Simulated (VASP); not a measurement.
# Band structure of TiO₂

Anatase (TiO₂) (space group I4₁/amd, No. 141), a = 3.784 Å and c = 9.515 Å. The plot shows bands computed with LDA in VASP (5 × 5 × 5 k-points). Zero is the top of the valence band.

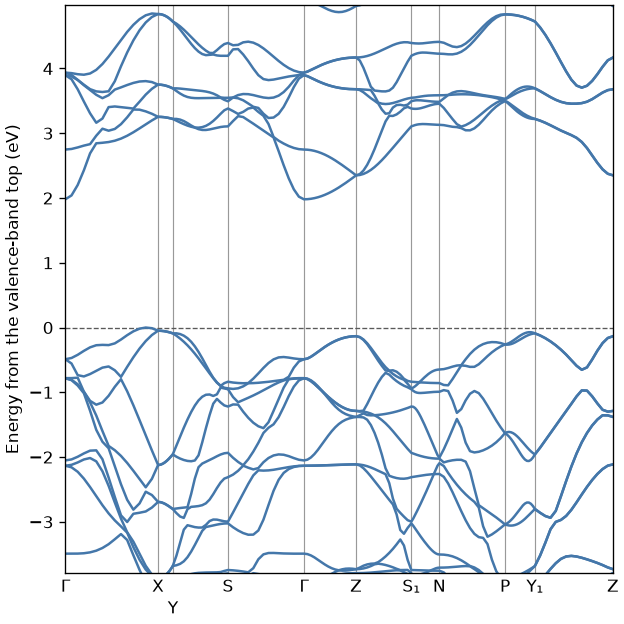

On the lines shown, the highest filled state is between X and Γ (about 13 % of the way from X), the lowest empty one at Γ. That makes an indirect gap of 1.98 eV. Vertical transitions start at 2.33 eV, between Z and Γ (about 47 % of the way from Z). LDA as a rule gives too small a gap, so the measured one is probably larger.

| point | highest filled (eV) | lowest empty (eV) | difference (eV) |
| --- | --- | --- | --- |
| Γ | −0.49 | 1.98 | 2.47 |
| X | −0.05 | 3.25 | 3.30 |
| Y | −0.09 | 3.22 | 3.31 |
| S | −0.84 | 3.11 | 3.94 |
| Z | −0.13 | 2.35 | 2.48 |
| S₁ | −0.84 | 3.11 | 3.94 |
| N | −0.65 | 3.13 | 3.78 |
| P | −0.26 | 3.50 | 3.76 |
| Y₁ | −0.09 | 3.22 | 3.31 |

Run time: 69 s on 8 MPI ranks of Intel Xeon Platinum 8559C (Emerald Rapids), shared host (VASP, SCF and bands, LDA, TiO2, 6 atoms, k-mesh 5×5×5, cutoff 520 eV).
